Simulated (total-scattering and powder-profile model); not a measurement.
# FeNiGe: how vibrations blur the distances

FeNiGe (space group P6₃/mmc, No. 194), with a = 4.069 Å and c = 5.083 Å (computed by DFT). G(r) was computed for X-rays from the same positions with three strengths of thermal motion, and cut at Q = 30 Å⁻¹.

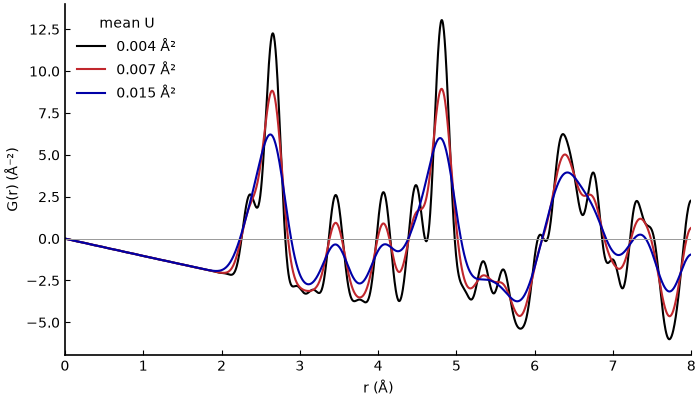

The highest peak shown, at 4.81 Å, sinks from 13.0 to 6.0 Å⁻² as the mean square displacement of the atoms (along one direction) goes from 0.004 to 0.015 Å². A pair's distance spreads by the displacements of both atoms, so its peak has the variance Uᵢ + Uⱼ; the number of pairs, and with it the area, stays. The model lets near neighbours move partly together, which keeps the first peaks sharper than the far ones. Whether FeNiGe takes this structure at room conditions isn't tested here.
